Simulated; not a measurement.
# Which transitions make the dielectric constant of SrO?

SrO, cubic, space group Fm3̄m (No. 225), with a = 5.133 Å. The response was computed with LDA, for independent particles, on a mesh of 10 × 10 × 10 k-points, with Gaussian lines of 0.17 eV full width.

All transitions between bands add to the electrons' share of the dielectric constant, ε∞, each weighted by the inverse of its energy.

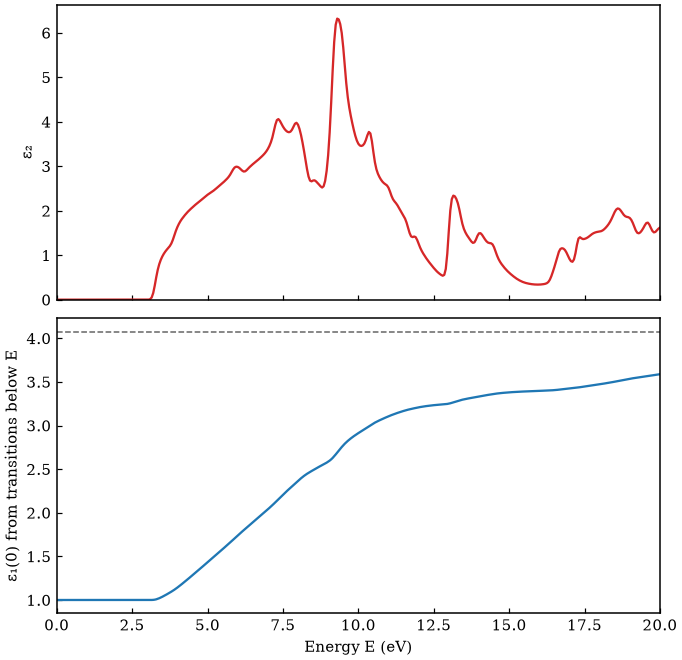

The lower curve adds up the transitions by ε₁(0) = 1 + (2/π) ∫ ε₂(E)/E dE, from zero to the energy on the axis. The dashed line marks where the run's own curve of ε₁ starts, 4.08. Half of what exceeds 1 is reached at 8.8 eV; transitions above 12 eV add 0.87. The integral ends at 3.59; the missing 0.49 belongs to transitions beyond the plot. Weighted with E instead of 1/E, the same integral counts electrons: up to 20 eV it comes to 5.6 electrons for each SrO.

Local fields, left out here, as a rule lower ε∞. Excitons are missing, so measured absorption is stronger near its onset. LDA as a rule gives too small a gap, and with it too large a dielectric constant.

Measured cost: 3 s on 4 threads of Intel Xeon Platinum 8488C (Sapphire Rapids), shared host (SCF and optical response, LDA, SrO, 2 atoms, k-mesh 8×8×8, cutoff 420 eV, dense mesh 10×10×10).
